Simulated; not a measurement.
## Where Si_O puts its levels in the gap of CaO (Fm-3m)

Charge states of Si_O in CaO (Fm-3m), set against the band edges. Model: a cell of 54 host atoms with 1 O taken out and 1 Si put in.

Program: an electronic-structure code. Level of theory: place-levels on r2SCAN runs: charge-transition levels and formation energies with image-charge correction and potential alignment at the atomic sites; PAW set soft_1. Results are calculated unless marked as measured.

## 1. The starting structure

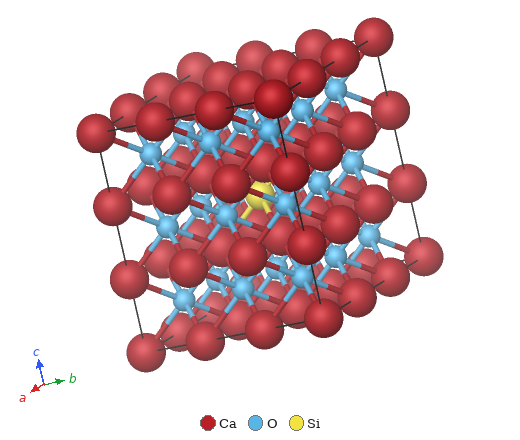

The cell as given, slightly off an axis (calcium red, oxygen blue, silicon yellow). Bonds to atoms that aren't drawn are left out. Some periodic images of atoms are drawn too.

The cell holds 54 atoms: 27 Ca, 26 O and 1 Si. Its edges and angles: a = 10.173 Å, b = 10.173 Å, c = 10.173 Å, α = 60.0°, β = 60.0°, γ = 60.0°. It derives from CaO (space group Fm-3m). Nearest the centre at fractional (0.500, 0.500, 0.500): Si28 at 0.00 Å, Ca51 at 2.40 Å, Ca47 at 2.40 Å, Ca35 at 2.40 Å, Ca45 at 2.40 Å, Ca29 at 2.40 Å, Ca33 at 2.40 Å, O22 at 3.39 Å.

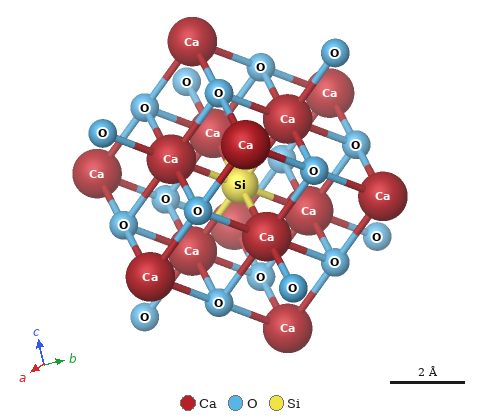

The atoms within 5 Å of the centre.

As a file:

```xyz
54
Lattice="0.0000 7.1931 7.1931 7.1931 0.0000 7.1931 7.1931 7.1931 0.0000" Properties=species:S:1:pos:R:3 pbc="T T T"
Ca    0.0000    0.0000    0.0000
O     2.3977    2.3977    2.3977
Ca    2.3977    2.3977    0.0000
O     4.7954    4.7954    2.3977
Ca    4.7954    4.7954    0.0000
O     7.1931    7.1931    2.3977
Ca    2.3977    0.0000    2.3977
O     4.7954    2.3977    4.7954
Ca    4.7954    2.3977    2.3977
O     7.1931    4.7954    4.7954
Ca    7.1931    4.7954    2.3977
O     9.5908    7.1931    4.7954
Ca    4.7954    0.0000    4.7954
O     7.1931    2.3977    7.1931
Ca    7.1931    2.3977    4.7954
O     9.5908    4.7954    7.1931
Ca    9.5908    4.7954    4.7954
O    11.9885    7.1931    7.1931
Ca    0.0000    2.3977    2.3977
O     2.3977    4.7954    4.7954
Ca    2.3977    4.7954    2.3977
O     4.7954    7.1931    4.7954
Ca    4.7954    7.1931    2.3977
O     7.1931    9.5908    4.7954
Ca    2.3977    2.3977    4.7954
O     4.7954    4.7954    7.1931
Ca    4.7954    4.7954    4.7954
Si    7.1931    7.1931    7.1931
Ca    7.1931    7.1931    4.7954
O     9.5908    9.5908    7.1931
Ca    4.7954    2.3977    7.1931
O     7.1931    4.7954    9.5908
Ca    7.1931    4.7954    7.1931
O     9.5908    7.1931    9.5908
Ca    9.5908    7.1931    7.1931
O    11.9885    9.5908    9.5908
Ca    0.0000    4.7954    4.7954
O     2.3977    7.1931    7.1931
Ca    2.3977    7.1931    4.7954
O     4.7954    9.5908    7.1931
Ca    4.7954    9.5908    4.7954
O     7.1931   11.9885    7.1931
Ca    2.3977    4.7954    7.1931
O     4.7954    7.1931    9.5908
Ca    4.7954    7.1931    7.1931
O     7.1931    9.5908    9.5908
Ca    7.1931    9.5908    7.1931
O     9.5908   11.9885    9.5908
Ca    4.7954    4.7954    9.5908
O     7.1931    7.1931   11.9885
Ca    7.1931    7.1931    9.5908
O     9.5908    9.5908   11.9885
Ca    9.5908    9.5908    9.5908
O    11.9885   11.9885   11.9885
```

The host's dielectric constants go in as inputs: 3.85 for the electrons alone, 16.67 with the ions, computed on the host (DFPT, PBEsol, on the r2SCAN cell), and a cell off the functional's own equilibrium shifts the ionic part.

The cell's shortest repeat is 10.2 Å.

## 2. The runs of each charge state

Levels follow from differences of total energies between charge states, each relaxed by itself.

Random displacements of about 0.05 Å break the site symmetry at the start, so that the relaxation can reach a distorted minimum if there is one. Forces are taken at one point at (¼, ¼, ¼). The cell holds 2 electrons more than the neutral one, with a uniform background that keeps it neutral on the whole.

The sampling was tested on the host first: at the k-points planned (1x1x1 shifted 0.25 0.25 0.25) its energy lies 0.005 eV an atom from the dense-mesh value, under the bound of 0.02 eV set for this test; that bounds the host's error, not the defect's.

One of the inputs; charge, spin and start change from state to state.

Contents of qm2.relax/input.yaml:

```yaml
crystal:
  lattice:
    - [0.0, 2.39769239, 2.39769239]
    - [2.39769239, 0.0, 2.39769239]
    - [2.39769239, 2.39769239, 0.0]
  atoms:
    - { symbol: Ca, position: [0.0, 0.0, 0.0] }
    - { symbol: O, position: [0.5, 0.5, 0.5] }
  supercell: [3, 3, 3]
  defects: [{ substitution: { at: 27, symbol: Si } }]
total_charge: -2
basis:
  ecutwfc: 500
  xc_grid: 2
hamiltonian:
  xc: r2scan
  pseudopotentials: { kind: paw, paw: { folder: soft_1 } }
kpoints:
  mp_grid: { grid: [1, 1, 1], shift: [0.25, 0.25, 0.25] }
scf:
  occupations: { method: fixed }
  max_iter: 80
output:
  forces: true
  charged_corrections: { epsilon: 3.85, static_epsilon: 16.67 }
relax:
  f_tol: 0.02
  max_steps: 80
  random_displacement: { amplitude: 0.05, seed: 2113 }
checkpoint:
  write: "../qm2.relax.run"
  compress: false
  write_wavefunctions: true
  write_every: 100000
```

Launch:

```console
$ dft run input.yaml --threads 4 --pin off --max-ram 15073MiB --backend cpu --events-out ev --progress --plain --runs-dir out
```

Defect states can disperse in a cell of this size, so the energy is taken again at a 2×2×2 shifted mesh, on the relaxed structure.

The run of this state that the levels use, under r2SCAN:

Contents of qm2.point/input.yaml:

```yaml
crystal:
  checkpoint: "../qm2.relax.run"
  host: checkpoint
total_charge: -2
basis:
  ecutwfc: 500
  xc_grid: 2
hamiltonian:
  xc: r2scan
  pseudopotentials: { kind: paw, paw: { folder: soft_1 } }
kpoints:
  mp_grid: { grid: [2, 2, 2], shift: [0.5, 0.5, 0.5] }
scf:
  occupations: { method: fermi_dirac, width: 0.01 }
  max_iter: 80
output:
  forces: true
  eigenvalues: true
  charged_corrections:
    epsilon: 3.85
    static_epsilon: 16.67
    defect_position: [0.5, 0.5, 0.5]
  eigenstates: { localisation: true }
  populations: true
checkpoint:
  read: "../qm2.relax.run"
  write: "../qm2.point.run"
  compress: false
  write_wavefunctions: false
  write_every: 100000
```

Relaxations under r2SCAN at one point at (¼, ¼, ¼); times on 4 threads of Arm Neoverse V2, shared host:

```tsv
charge	moment (μB)	occupations	outcome	steps	largest displacement against the far atoms (Å)	time
−2	0	fixed	converged	7	0.16	1.9 min
−1	1	fixed	converged	7	0.20	4.5 min
0	0	fixed	not converged	-	-	66 s
0	0	fermi-dirac	converged	6	0.22	2 min
0	2	fixed	converged	10	0.22	6.3 min
```

Single points under r2SCAN at a 2×2×2 shifted mesh; times on 4 threads of Arm Neoverse V2, shared host:

```tsv
charge	moment (μB)	occupations	outcome	time
−2	0	fermi-dirac	converged	99 s
−1	1	fermi-dirac	converged	3.9 min
0	0	fermi-dirac	converged	1.8 min
0	2	fermi-dirac	converged	3.8 min
```

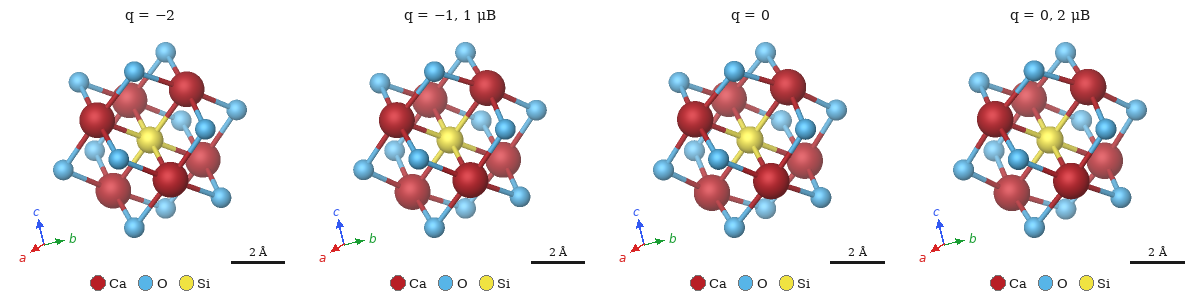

The structures near the centre after relaxation with r2SCAN, by charge.

Distances (Å) from Si28 to the nearest atoms after relaxation with r2SCAN:

```tsv
charge	moment (μB)	1.	2.	3.	4.	5.	6.
−2	0	Ca 2.56	Ca 2.56	Ca 2.56	Ca 2.56	Ca 2.56	Ca 2.56
−1	1	Ca 2.57	Ca 2.57	Ca 2.58	Ca 2.58	Ca 2.60	Ca 2.60
0	0	Ca 2.62	Ca 2.62	Ca 2.62	Ca 2.62	Ca 2.62	Ca 2.62
0	2	Ca 2.62	Ca 2.62	Ca 2.62	Ca 2.62	Ca 2.62	Ca 2.62
```

## 3. Levels against the band edges, r2SCAN

A charged cell interacts with its images and the background, and its potential has another zero than the host's. place-levels removes the first by a point-charge model, screened by the static dielectric constant since the ions have relaxed around the charge, and the second by comparing potentials at atoms far from the defect.

The host is a run of the defect-free crystal in the same cutoffs, grids and k-points, so that basis and sampling errors cancel in part in the differences. The host is run in a cell of 2 atoms on a matching mesh. Its band edges are searched through the zone by a band path, so the gap is smaller than, or equal to, that on the mesh. Chemical potentials are energies per atom of O (O2 molecule) and Si (diamond), run with the same functional and cutoff.

Contents of levels.point.yaml:

```yaml
host:
  run: host.point.run
states: [qm2.point.run, qm1_M1.point.run, q0.point.run, q0_M2.point.run]
geometry_from:
  qm2.point.run: qm2.relax.run
  qm1_M1.point.run: qm1_M1.relax.run
  q0.point.run: q0.relax_smeared.run
  q0_M2.point.run: q0_M2.relax.run
chemical_potentials:
  O:
    energy: -565.989614
    dataset: <sha256 of the dataset>
  Si:
    energy: -639.06578
    dataset: <sha256 of the dataset>
epsilon: 3.85
static_epsilon: 16.67
vertical:
  - { from: qm2.point.run, to: qm2.point_neutral.run }
  - { from: qm1_M1.point.run, to: qm1_M1.point_neutral.run }
```

Launch:

```console
$ dft place-levels levels.point.yaml -- --threads 4 --pin off --max-ram 15073MiB
```

Numbers of over 12 decimals in the logs are rounded to 6 here.

Output:

```text
[... repeated set-up lines and file paths are left out, and long positions are rounded to six places ...]
(0/-1) 2.943 eV above the valence edge, 1.254 eV under the conduction edge
(-1/-2) 3.649 eV above the valence edge, 0.549 eV under the conduction edge
formation energy of charge 0: +11.341 eV with the Fermi level at the valence edge
formation energy of charge -1: +14.284 eV with the Fermi level at the valence edge
formation energy of charge -2: +17.933 eV with the Fermi level at the valence edge
vertical -2 to 0: no energy, since no alignment is typed
  the change from vertical[0].from (qm2.point.run) to vertical[0].to (qm2.point_neutral.run): by its potential at epsilon 3.85 it stands at 0.500 0.500 0.500, with an rms radius of about 2.1 Å (1.2 1.2 1.2 Å across the planes of the cell's vectors); [...]
vertical -1 to 0: no energy, since no alignment is typed
  the change from vertical[1].from (qm1_M1.point.run) to vertical[1].to (qm1_M1.point_neutral.run): by its potential at epsilon 3.85 it stands at 0.501 0.500 0.500, with an rms radius of about 2.1 Å (1.4 1.0 1.1 Å across the planes of the cell's vectors); [...]
  edges by r2scan, gap 4.197 eV; the host is sampled to repeats of 20.35 Å
  the defect's cells are sampled to repeats of 20.35 Å, like sampling
  charge 0: +0.000 eV for its dipole among its images, +0.000 omitted
  charge -1: -64691.8858 eV with its correction of -0.046 eV, at epsilon 16.67, aligned at sites: +0.1839 eV, mean over 21 atomic sites at or beyond 5.09 Å from the defect at [0.5000, 0.5000, 0.5000], with -0.000000 for the charge's moments and without [...]
  charge -2: -64680.8002 eV with its correction of +0.190 eV, at epsilon 16.67, aligned at sites: +0.1804 eV, mean over 21 atomic sites at or beyond 5.09 Å from the defect at [0.5000, 0.5000, 0.5000], with +0.000000 for the charge's moments and without [...]
  charge 0: states[2] (q0.point.run) stands 0.774 eV higher, with a moment of 0.00 μB against 2.00
  states[2] (q0.point.run): levels filled in part (TS 0.022 eV): its energy is of no whole electron's
  of states[3] (q0_M2.point.run): its alignment with the host at atomic sites is doubtful: the cell is too small to show whether the defect's potential has decayed: take a larger one; stability_check_not_made
  of states[1] (qm1_M1.point.run): its alignment with the host at atomic sites is doubtful: the cell is too small to show whether the defect's potential has decayed: take a larger one; stability_check_not_made
  of states[0] (qm2.point.run): it parts from the run that its charge is read beside by 2 carriers, of which the mean alone is read, by its potential at epsilon 3.85, taken for that of held ions (one typed too small widens it): that is narrow, but one of them [...]
  of states[2] (q0.point.run): its alignment with the host at atomic sites is doubtful: the cell is too small to show whether the defect's potential has decayed: take a larger one
  of vertical[0].from (qm2.point.run): it parts from the run that its charge is read beside by 2 carriers, of which the mean alone is read, by its potential at epsilon 3.85, taken for that of held ions (one typed too small widens it): that is narrow, but one [...]
  vertical[0].to (qm2.point_neutral.run): levels filled in part (TS 0.022 eV): its energy is of no whole electron's
  of vertical[1].from (qm1_M1.point.run): stability_check_not_made
  vertical[1].to (qm1_M1.point_neutral.run): levels filled in part (TS 0.021 eV): its energy is of no whole electron's
```

The job ended after 0.31 s (4 threads of Arm Neoverse V2, shared host).

Under r2SCAN the gap is 4.20 eV, (0/−1) 2.94, (−1/−2) 3.65 eV.

Levels between the charges placed, in eV above the valence top:

```tsv
	gap (eV)	(0/−1)	(−1/−2)
r2SCAN	4.20	2.94	3.65
```

Corrections by state:

```tsv
charge	moment (μB)	image terms and alignment (eV)	band filling (eV)	ε used	over the lowest of its charge, as the program ranks them, band filling apart (eV)
0	2.0	0.000	-	-	0.000
−1	1.0	-0.046	-	16.67	0.000
−2	0.0	0.190	-	16.67	0.000
0	0.0	0.000	-	-	0.774
```

The charged structures listed were also run neutral, and place-levels reads from each pair, by the potential or the spins, how wide the charge is by which they differ; that can be the carrier of either run.

```tsv
charge	rms radius (Å)	spread where it is widest against the cell (Å)	wide from (Å)	reading
−1	2.1	1.42	1.44	narrow
−2	2.1	1.22	1.44	narrow
```

The neutral runs of these pairs need not share the spin of the lowest neutral state, and very wide values only mean spread over the cell.

From the program's caveats on the states, each cut to its opening words:

- charge 0 (2 μB), −1 (1 μB), −2, 0: its alignment with the host at atomic sites is doubtful: the cell is too small to show whether the defect's potential has decayed: take a larger one
- charge 0 (2 μB), −1 (1 μB): flagged: stability check not made
- charge −2: it parts from the run that its charge is read beside by 2 carriers, of which the mean alone is read, by its potential at epsilon 3.85, taken for that of held [...]

Chemical potentials of the elements' reference phases, run alike. Formation energies (elemental references), with the Fermi level at the valence top and at the conduction bottom (gap 4.20 eV):

```tsv
charge	at valence top (eV)	at conduction bottom (eV)	correction included (eV)
0	11.34	11.34	0.00
−1	14.28	10.09	-0.05
−2	17.93	9.54	0.19
```

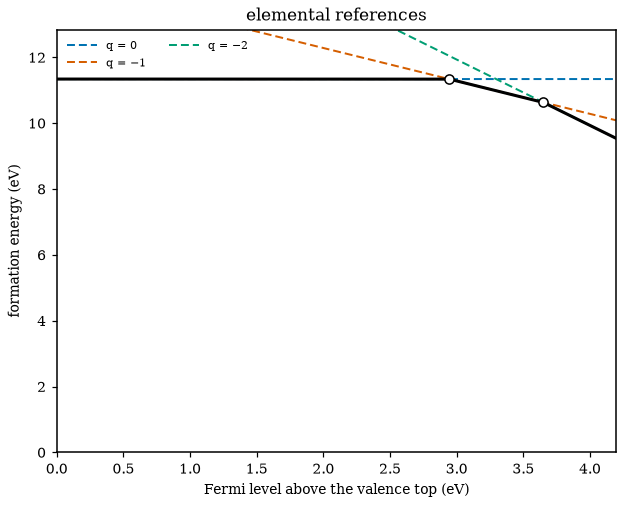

Formation energy against Fermi level; the thick line follows the lowest charge state and circles mark the transition levels.

The charge transition levels (eV, zero at the valence-band top of the host):

```tsv
	conduction bottom	valence top
Si_O	4.20	0.00
```

```tsv
	level	energy (eV)
Si_O	(0/−1)	2.94
Si_O	(−1/−2)	3.65
```

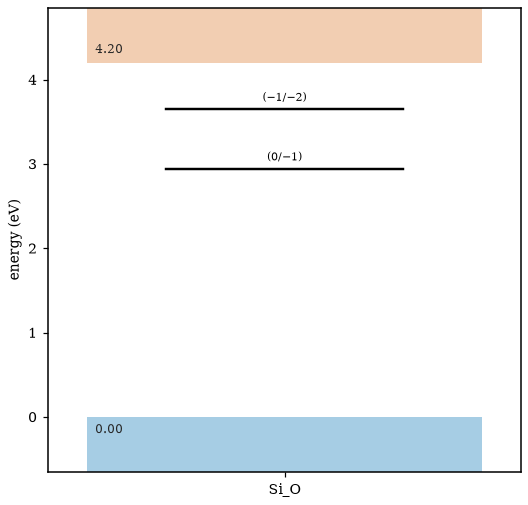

Charge transition levels. Shaded: valence and conduction bands.

## 4. Levels against the band edges, PBEsol

PBEsol on the same structure is run to see how far the result rests on the functional, though not on the errors that semilocal functionals share; the sampling changes too, to one point at (¼, ¼, ¼), so differences hold both changes.

Contents of qm2.pbesol/input.yaml:

```yaml
crystal:
  checkpoint: "../qm2.relax.run"
  host: checkpoint
total_charge: -2
basis:
  ecutwfc: 420
  xc_grid: 2
hamiltonian:
  xc: pbesol
  pseudopotentials: { kind: paw, paw: { folder: soft_1 }, xc_functional: pbe }
kpoints:
  mp_grid: { grid: [1, 1, 1], shift: [0.25, 0.25, 0.25] }
scf:
  occupations: { method: fermi_dirac, width: 0.01 }
  max_iter: 80
output:
  forces: true
  eigenvalues: true
  charged_corrections:
    epsilon: 3.85
    static_epsilon: 16.67
    defect_position: [0.5, 0.5, 0.5]
checkpoint:
  write: "../qm2.pbesol.run"
  compress: false
  write_wavefunctions: false
  write_every: 100000
```

It took 17 s on 4 threads; peak memory 1.4 GiB.

Contents of levels.pbesol.yaml:

```yaml
host:
  run: host.pbesol.run
states: [qm2.pbesol.run, qm1_M1.pbesol.run, q0.pbesol.run, q0_M2.pbesol.run]
geometry_from:
  qm2.pbesol.run: qm2.relax.run
  qm1_M1.pbesol.run: qm1_M1.relax.run
  q0.pbesol.run: q0.relax_smeared.run
  q0_M2.pbesol.run: q0_M2.relax.run
chemical_potentials:
  O:
    energy: -558.291301
    dataset: <sha256 of the dataset>
  Si:
    energy: -621.49341
    dataset: <sha256 of the dataset>
```

Launch:

```console
$ dft place-levels levels.pbesol.yaml -- --threads 4 --pin off --max-ram 15073MiB
```

Output:

```text
(0/-1) 2.638 eV above the valence edge, 0.897 eV under the conduction edge
(-1/-2) 3.208 eV above the valence edge, 0.327 eV under the conduction edge
formation energy of charge 0: +10.610 eV with the Fermi level at the valence edge
formation energy of charge -1: +13.248 eV with the Fermi level at the valence edge
formation energy of charge -2: +16.456 eV with the Fermi level at the valence edge
  edges by pbesol, gap 3.535 eV; the host is sampled to repeats of 10.17 Å
[... the lines on each state left out ...]
```

It took 0.19 s on 4 threads.

Under PBEsol the gap is 3.53 eV, (0/−1) 2.64, (−1/−2) 3.21 eV; the stage before (r2SCAN, at other k-points) gave a gap of 4.20 eV and levels within 0.44 eV of these.

## 5. Cost and result

Levels between neighbouring charges, in eV above each run's own valence top:

```tsv
	gap (eV)	(0/−1)	(−1/−2)	CPU time a state at this stage (restarts are quicker than cold starts)
r2SCAN, 2×2×2 shifted mesh	4.20	2.94	3.65	11 min
PBEsol on r2SCAN structures, (¼, ¼, ¼)	3.53	2.64	3.21	2 min
```

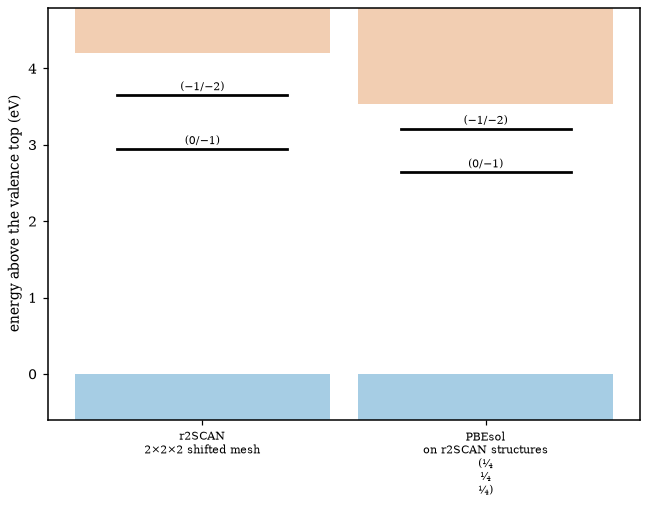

Levels between stable charges at each rung, each against its own band edges (shaded).

## 6. Summary of results

| Quantity | Value |
| --- | --- |
| gap of the host | 4.20 eV (r2SCAN) |
| level (0/minus 1) | 2.94 eV above the valence top |
| level (minus 1/minus 2) | 3.65 eV above the valence top |
| lowest of the charges placed, just above the valence top (0.02 eV) | 0 |
| lowest of the charges placed, just below the conduction bottom (0.02 eV) | −2 |
| lowest formation energy at mid-gap of the charges run, elemental references | 11.34 eV |

What this shows: Of the charges placed (−2, −1 and 0), the lowest changes at 2.94 eV (0/−1) and 3.65 eV (−1/−2) above the valence top, in a gap of 4.20 eV. Charges above 0 and below −2 were not placed, so these runs say nothing of levels that involve them. States placed: 0 at 2 μB and 0 μB; −1 at 1 μB; −2 at 0 μB. Other spin states or structures, where not listed, weren't placed. Si is taken at its element; compounds, which aren't counted here, bound the chemical potentials and would shift these formation energies. The program doubts the alignment of potentials for at least one state, a sign that the cell is small. What this leaves open: r2SCAN makes the gap too small and tends to spread out bound carriers; where a gas molecule sets a chemical potential or the host's formation energy, its binding is uncorrected.

[Logs are printed without paths, hosts, clocks, repeated set-up lines and the standing remarks that a program may print on its own settings, such as how far it seeks lower states.]

[Hosts, paths, dates, database ids (printed as entryN), source tags and the programs' standing remarks are cut or masked in the printed files.]

[Where a table of states has a column of steps, it counts the stored structures, which are thinned; the runs took as many ionic steps or more.]

[A defect's name tells the site on which it was built; relaxed atoms can leave that site.]

[For some hosts the program warned that the k-mesh of the response run may be too coarse for force constants and the static dielectric constant; such warnings are not shown here.]
